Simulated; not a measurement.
# Electron bands of Ba₂PdO₃

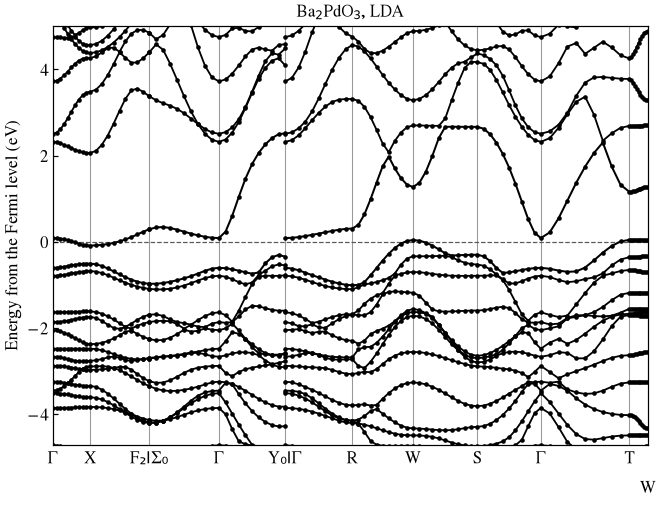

Ba₂PdO₃, orthorhombic, space group Immm (No. 71), with a = 3.836 Å, b = 4.080 Å and c = 13.335 Å. The bands below were calculated with the LDA functional (a plane-wave cutoff of 420 eV and 8 × 8 × 8 k-points). Dots are the computed points. Zero is the Fermi level.

Two bands cross the Fermi level on these lines, so there is no gap. The bands overlap by only 0.13 eV, and LDA tends to make gaps too small, so the real material may have a small gap. The lowest of them runs from −1.01 eV at R to 0.05 eV at T. Another, higher up, runs from −0.09 eV at X to 2.67 eV between S and W (about 40 % of the way from S). Spin–orbit coupling isn't included.

Cost of the run (SCF and bands, LDA, Ba2PdO3, 6 atoms, k-mesh 8×8×8, cutoff 420 eV): 12 s of wall time on 4 threads of Intel Xeon Platinum 8375C at 2.90GHz (Ice Lake), shared host.
